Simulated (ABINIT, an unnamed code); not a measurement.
# Excitons of Mg2Si (Fm-3m) on ever denser meshes, part 3 of 3

How far does the k mesh set the exciton binding of Mg2Si (Fm-3m)?

ABINIT 10.8.3 and the unnamed code; PBE and many-body steps on it, plane waves. Known limits of the many-body steps: not at the basis limit; mesh may overstate the screening; coarse k mesh; bindings not settled in the k mesh.

So far. Step 12 (Empty states on the mesh, 8×8×8 mesh, 27 bands): On this mesh the gap is 0.244 eV.

### 13. Denser, shifted k mesh (8×8×8)

This step: Bethe-Salpeter equation on PBE with a scissors shift, plane waves, norm-conserving pseudopotentials.

Input file run.abi:

```
acell 3*1.0 Angstrom
rprim 
  -0.000000000000 3.175000000000 3.175000000000
  3.175000000000 -0.000000000000 3.175000000000
  3.175000000000 3.175000000000 -0.000000000000
ntypat 2
znucl 12 14
natom 3
typat 1 1 2
xred 
  0.250000000000 0.250000000000 0.250000000000
  0.750000000000 0.750000000000 0.750000000000
  0.000000000000 0.000000000000 0.000000000000
pp_dirpath "pseudos"
pseudos "Mg.upf, Si.upf"
ecut 38
ngkpt 8 8 8
nshiftk 1
shiftk 0.11 0.21 0.31
kptopt 3
chksymbreak 0
istwfk *1
occopt 1
irdwfk 1
optdriver 99
bs_calctype 1
mbpt_sciss 0.433 eV
bs_loband 10
nband 16
bs_exchange_term 1
bs_coulomb_term 21
bs_coupling 0
bs_algorithm 2
bs_freq_mesh 0 8 0.05 eV
zcut 0.15 eV
ecuteps 3
ecutwfn 19
inclvkb 2
mdf_epsinf 15.34
irdden 1
bs_haydock_niter 300
bs_haydock_tol -0.02 0
indata_prefix "in"
outdata_prefix "out"
tmpdata_prefix "tmp"
```

Run with:

```sh
$ OMP_NUM_THREADS=1 mpirun -n 4 abinit run.abi > log
```

Numbers of over 12 decimals in the logs are rounded to 6 here.

The program printed:

```text
.Version 10.8.3 of ABINIT. v10.8.2 released Aug 2026.

 Symmetries : space group Fm -3 m (#225); Bravais cF (face-center cubic)
[... echo of the input left out ...]
== DATASET  1 ==================================================================
-   mpi_nproc: 4, omp_nthreads: 1 (-1 if OMP is not activated)

--- !DatasetInfo
iteration_state: {dtset: 1, }
dimensions: {natom: 3, nkpt: 512, mband: 16, nsppol: 1, nspinor: 1, nspden: 1, mpw: 1728, }
cutoff_energies: {ecut:  19.0, pawecutdg:  -1.0, }
[...]
0.0500  17.3478   0.0342  15.1320   0.0214  15.6823   0.0254
   0.1000  17.3647   0.0685  15.1426   0.0429  15.6948   0.0508
[...]
0.4000  17.7105   0.2877  15.3585   0.1776  15.9509   0.2115
   0.4500  17.8115   0.3282  15.4210   0.2017  16.0253   0.2407

== END DATASET(S) ==============================================================
================================================================================

 -outvars: echo values of variables after computation  --------
           etotal      0.0000000000E+00
            nband          16
             nkpt         512
          spgroup         225
 [... the other variables as echoed above ...]

 Calculation completed.
```

This step gave:

```yaml
direct_gap_of_the_transition_levels: 2.388 eV
transitions_in_the_window: 6144
coulomb_term_of_one_mesh_cell: 0.08329 eV
```

Mean over the three Cartesian directions of q; broadening 0.15 eV; transition window only. Limits: finite bands, cutoff and mesh; exciton not shown settled in the k mesh. Table of ε₂ by photon energy; read off at these points:

```
photon energy (eV)    BSE  no electron-hole interaction  Kohn-Sham, no shift
              0.00      0                             0                    0
              0.50  0.269                         0.225                0.367
              1.00  0.667                         0.540                0.961
              1.50   1.55                          1.16                 2.61
              2.00   5.31                          3.15                 16.2
              2.50   34.6                          20.2                 52.0
              2.85   49.2                          45.6                 30.3
              3.00   41.0                          53.9                 21.6
              3.50   15.2                          20.6                 19.9
              4.00   13.3                          18.5                 11.0
              4.50   8.45                          10.5                 7.04
              5.00   6.19                          6.49                 4.25
              5.50   4.30                          3.95                 2.46
              6.00   3.09                          2.33                 1.79
              6.50   2.47                          1.74                 1.39
              7.00   2.16                          1.38                0.974
              7.50   1.68                         0.934                0.735
```

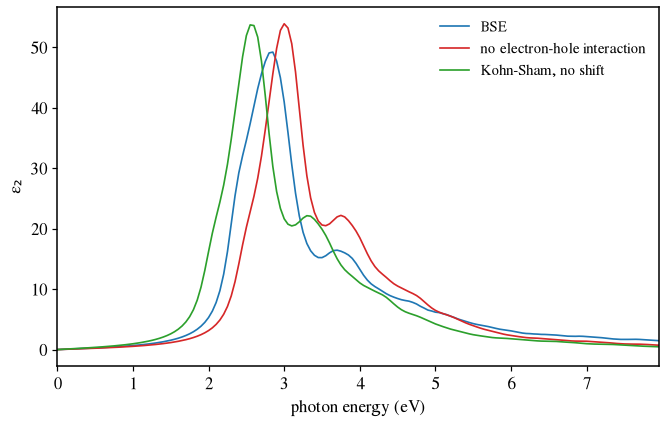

ε₂, plotted against photon energy.

### 14. Two recursion steps

Edit run.abi of step 13 so:

```diff
@@ -16,6 +16,6 @@
 ecut 38
-ngkpt 8 8 8
+ngkpt 4 4 4
 nshiftk 1
-shiftk 0.11 0.21 0.31
-kptopt 3
+shiftk 0 0 0
+kptopt 1
 chksymbreak 0
@@ -28,16 +28,14 @@
 bs_loband 10
-nband 16
+nband 14
 bs_exchange_term 1
-bs_coulomb_term 21
+bs_coulomb_term 11
 bs_coupling 0
 bs_algorithm 2
-bs_freq_mesh 0 8 0.05 eV
+bs_freq_mesh 0 5 0.05 eV
 zcut 0.15 eV
-ecuteps 3
+ecuteps 4
 ecutwfn 19
 inclvkb 2
-mdf_epsinf 15.34
-irdden 1
-bs_haydock_niter 300
-bs_haydock_tol -0.02 0
+irdscr 1
+bs_haydock_niter 2
 indata_prefix "in"
```

The program printed:

```text
.Version 10.8.3 of ABINIT. v10.8.2 released Aug 2026.

 Symmetries : space group Fm -3 m (#225); Bravais cF (face-center cubic)
[... echo of the input left out ...]
== DATASET  1 ==================================================================
-   mpi_nproc: 4, omp_nthreads: 1 (-1 if OMP is not activated)

--- !DatasetInfo
iteration_state: {dtset: 1, }
dimensions: {natom: 3, nkpt: 8, mband: 14, nsppol: 1, nspinor: 1, nspden: 1, mpw: 1724, }
cutoff_energies: {ecut:  19.0, pawecutdg:  -1.0, }
electrons: {nelect:   2.40000000E+01, charge:   0.00000000E+00, occopt:   1.00000000E+00, tsmear:   1.00000000E-02, }

 Exciton: Calculation of dielectric properties by solving the Bethe-Salpeter equation
 in frequency domain and reciprocal space on a transitions basis set.
 Based on a program developed by L. Reining, V. Olevano, F. Sottile,
 S. Albrecht, and G. Onida. Incorporated in ABINIT by M. Giantomassi.

.Using double precision arithmetic ; gwpc =  8

[... cell and pseudopotentials left out ...]
--------------------------------------------------------------------------------

 ==== K-mesh for the wavefunctions ====
 Number of points in the irreducible wedge :     8
[... list of points left out ...]
 Together with 48 symmetry operations and time-reversal symmetry
 yields    64 points in the full Brillouin Zone.

 ==== Q-mesh for the screening function ====
 Number of points in the irreducible wedge :     8
[... list of points left out ...]
 Together with 48 symmetry operations and time-reversal symmetry
 yields    64 points in the full Brillouin Zone.

 vcoul_init : cutoff-mode = AUXILIARY_FUNCTION
 q-points for optical limit:   1
     1)      0.000010    0.000020    0.000030
 setmesh: FFT mesh size selected  =    24x   24x   24
[...]
q = (  1.102636  0.000000  0.000000) [r.l.u.]
 q = (  0.000000  1.102636  0.000000) [r.l.u.]
 q = (  0.000000  0.000000  1.102636) [r.l.u.]
 q = (  0.000000  0.954911  0.954911) [r.l.u.]
 q = (  0.954911  0.000000  0.954911) [r.l.u.]
 q = (  0.954911  0.954911  0.000000) [r.l.u.]
 Number of electrons calculated from density =   23.9113; Expected =   24.0000
 average of density, n =  0.055354
 r_s =    1.6278
 omega_plasma =   22.6949 [eV]

. Writing resonant excitonic Hamiltonian on file out_BSR; file size=   0.00 [Gb].
 Writing KS-RPA macroscopic dielectric function without local fields to file: out_RPA_NLF_MDF
 Writing GW-RPA macroscopic dielectric function without local fields to file: out_GW_NLF_MDF
 WARNING: Haydock algorithm did not converge within   2.00E-02 after 2 iterations.
 WARNING: Haydock algorithm did not converge within   2.00E-02 after 2 iterations.
 WARNING: Haydock algorithm did not converge within   2.00E-02 after 2 iterations.
 WARNING: Haydock algorithm did not converge within   2.00E-02 after 2 iterations.
 WARNING: Haydock algorithm did not converge within   2.00E-02 after 2 iterations.
 WARNING: Haydock algorithm did not converge within   2.00E-02 after 2 iterations.
 Writing EXC Macroscopic dielectric function to file: out_EXC_MDF

 Macroscopic dielectric function:
 omega [eV] <KS_RPA_nlf>  <GW_RPA_nlf>  <BSE>
   0.0000  29.3522   0.0000  24.9358   0.0000  19.9858   0.0000
   0.0500  29.3653   0.0805  24.9437   0.0475  19.9748  -0.0738
   0.1000  29.4049   0.1616  24.9671   0.0952  19.9415  -0.1502
[...]
0.4000  30.2219   0.6874  25.4470   0.3973  19.1546  -0.8396
   0.4500  30.4624   0.7873  25.5866   0.4524  18.8846  -1.0381

== END DATASET(S) ==============================================================
================================================================================

 -outvars: echo values of variables after computation  --------
           etotal      0.0000000000E+00
            nband          14
             nkpt           8
          spgroup         225
 [... the other variables as echoed above ...]

 Calculation completed.
```

The run ended normally, though the input holds a fault or crude settings.

The fault put into this input: two recursion steps.

### 15. The runs together

```
                           run   mesh  transitions  broadening (eV)  direct gap (eV)  lowest state (eV)  binding (eV)  mesh cell's term (eV)  tallest peak (eV)  height
                      excitons  4×4×4         1152             0.15            2.294              2.189         0.106                  0.092               2.25    98.2
    triplet (no exchange term)  4×4×4          768             0.15            2.294              2.140         0.154                  0.092                  -       -
           beyond Tamm-Dancoff  4×4×4          768             0.15            2.294              2.190         0.104                  0.092               2.25    95.1
               model screening  4×4×4         1152             0.15            2.294                  -             -                  0.167               2.25    90.4
denser, shifted k mesh (6×6×6)  6×6×6         3888             0.15            2.451                  -             -                  0.111               2.80    49.0
denser, shifted k mesh (8×8×8)  8×8×8         6144             0.15            2.388                  -             -                  0.083               2.85    49.2
```

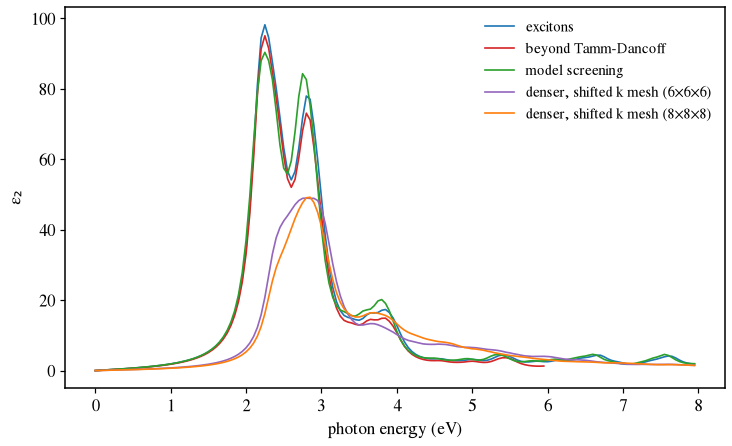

The spectra of the runs.

### 16. Summary of results

* excitons: lowest state 2.189 eV (not settled in the k mesh)
* triplet (no exchange term): lowest state 2.140 eV (not settled in the k mesh)
* beyond Tamm-Dancoff: lowest state 2.190 eV (not settled in the k mesh)
* model screening: tallest peak 2.2 eV
* denser, shifted k mesh (6×6×6): tallest peak 2.8 eV
* denser, shifted k mesh (8×8×8): tallest peak 2.9 eV

What this shows: On the 4×4×4 mesh the lowest exciton lies at 2.189 eV, 0.106 eV below the direct gap; one cell of the mesh carries a screened Coulomb term of 0.09 eV, so this binding is not shown settled. Triplet (no exchange term), against «excitons (4×4×4)»: the lowest state moves by −0.049 eV (keys changed: nband, bs_exchange_term and bs_freq_mesh). Triplets are dark. Beyond Tamm-Dancoff, against «excitons (4×4×4)»: the lowest state stays within 0.01 eV (keys changed: nband, bs_coupling and bs_freq_mesh). Model screening, against «excitons (4×4×4)»: the tallest peak stays (keys changed: bs_coulomb_term, bs_algorithm, irdscr, mdf_epsinf, irdden, bs_haydock_niter and bs_haydock_tol). Denser, shifted k mesh (6×6×6), against «model screening (4×4×4)»: the tallest peak goes from 2.25 eV to 2.80 eV (keys changed: ngkpt, shiftk, kptopt and ecuteps). Denser, shifted k mesh (8×8×8), against «denser, shifted k mesh (6×6×6)»: the tallest peak goes from 2.80 eV to 2.85 eV (keys changed: ngkpt, nband and the band window). For «beyond Tamm-Dancoff» the program prints the energy to 0.01 eV alone, so further digits and smaller shifts mean nothing. A rigid shift treats all transitions alike. In the G0W0 table the openings from the upper filled bands to the empty bands at the same k run from +0.42 to +0.69 eV (median +0.69), where the shift is +0.43 eV, so peaks stand off by such differences. Lines within a few meV of each other can be one level split by numerical noise, or distinct levels. Screening is static and electronic alone, and only transitions inside the band window count.

[Paths, hosts, dates, memory and timing lines, banners, echoed tables and standing remarks are left out of the program output.]

[Logs are printed without paths, hosts, clocks, repeated set-up lines and the standing remarks that a program may print on its own settings, such as how far it seeks lower states.]

[Runs of the session that timed out or met a known fault of the program may be left out.]

[Hosts, paths, dates, database ids (printed as entryN), source tags and the programs' standing remarks are cut or masked in the printed files.]

[G0W0 gaps are taken among the corrected bands and points alone; a level outside them can change the order at an edge.]

[Where the unnamed code stands beside ABINIT at settings called matched, ABINIT's density can come from a denser mesh and the files from another edition; pairs whose starting gaps differed by over 0.03 eV were left out, so agreement reads better than it is.]
